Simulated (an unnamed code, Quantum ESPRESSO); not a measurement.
System: GaIr, space group Pm-3m.

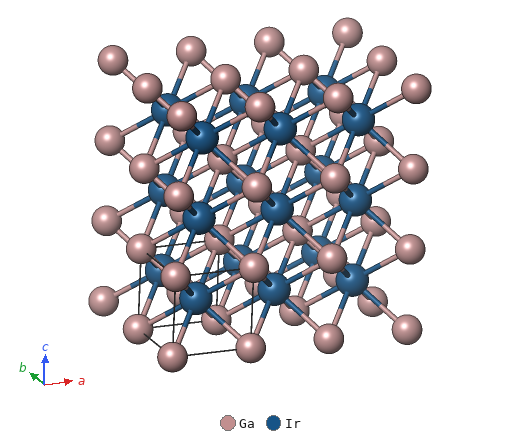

The structure (gallium pink, iridium blue). 3×2×3 cells are drawn. Some periodic images of atoms are drawn too.

```
Ga Ir
1.0
     2.99716    0.00000    0.00000
     0.00000    2.99716    0.00000
     0.00000    0.00000    2.99716
Ga Ir
1 1
Direct
  0.00000 0.00000 0.00000
  0.50000 0.50000 0.50000
```

Level of theory: DFT LDA, scalar-relativistic, plane waves, PseudoDojo norm-conserving pseudopotentials, in the unnamed code. Run with cutoff 1088.46 eV, 12×12×12 k-mesh, cold occupations, smearing width 0.27211 eV.

No LO-TO term; unit eigenvectors of the mass-weighted matrix.

**Question.** Give the vibrational modes at Γ at this level of theory.

2 atoms give 6 modes, of which three are translations at zero and 3 are optical. In the optical mode the centre of mass rests, so Ga takes the share M(Ir)/(M(Ga) + M(Ir)) = 73 % of the kinetic energy. The highest mode in this list at Γ lies at 179.6 cm⁻¹.

The modes at Γ (shares of kinetic energy by element, %):

```
mode  frequency (cm⁻¹)  symmetry  Ga %  Ir %
   1               0.0       T1u    27    73
   2               0.0       T1u    27    73
   3               0.0       T1u    27    73
   4             179.6       T1u    73    27
   5             179.6       T1u    73    27
   6             179.6       T1u    73    27
```

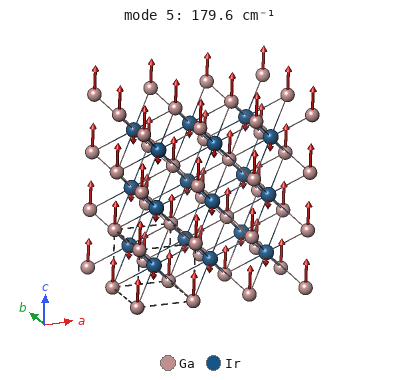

Displacement patterns of mode 5 at Γ; arrows are exaggerated. 3×2×3 cells are drawn.

Measured cost: 25 s on 4 threads of Arm Neoverse V1, shared host (unnamed code, DFPT phonons, LDA, GaIr, 2 atoms, k-mesh 12×12×12, cutoff 1088.5 eV).

[Host names and launcher messages were left out of these logs when they were recorded.]

[Logs are printed without paths, hosts, clocks, repeated set-up lines and the standing remarks that a program may print on its own settings, such as how far it seeks lower states.]

[Hosts, paths, dates, database ids (printed as entryN), source tags and the programs' standing remarks are cut or masked in the printed files.]

[This study's Quantum ESPRESSO runs used version 7.5.]
